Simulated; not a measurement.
# Heat capacity of Si from its phonons

Si, cubic, space group Fd3̄m (No. 227), with a = 5.402 Å. The phonons behind the curve were computed with LDA from displaced atoms in supercells that cover a 6 × 6 × 6 mesh of wavevectors (a plane-wave cutoff of 420 eV and 12 × 12 × 12 k-points for the unit cell), at the computed lattice constants.

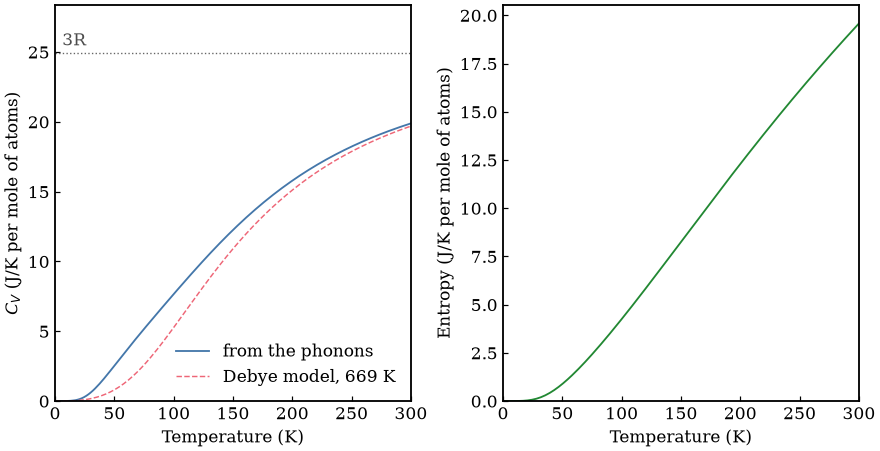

At 300 K the heat capacity is 19.9 J/K per mole of atoms, 80 % of the classical 3R = 24.9. Half of 3R is reached at 153 K. The highest phonon frequency is 513 cm⁻¹, which corresponds to 738 K: far below that temperature the stiffest modes are hardly excited. The dashed line is a Debye model with 669 K, taken from the second moment of the spectrum. It departs most near 81 K, where it is 2.6 J/K lower than the sum over the computed modes. The vibrational entropy at 300 K is 19.6 J/K per mole of atoms. The calculation is harmonic and at constant volume, so a measured heat capacity at constant pressure lies somewhat higher at high temperature.

The run (finite-displacement phonons and thermal conductivity, LDA, Si, 2 atoms in the unit cell, k-mesh 12×12×12, cutoff 420 eV, q-mesh 6×6×6, third-order supercell 3×3×3, dense mesh 19×19×19) took 46 min on 8 threads of Arm Neoverse V1, shared host.
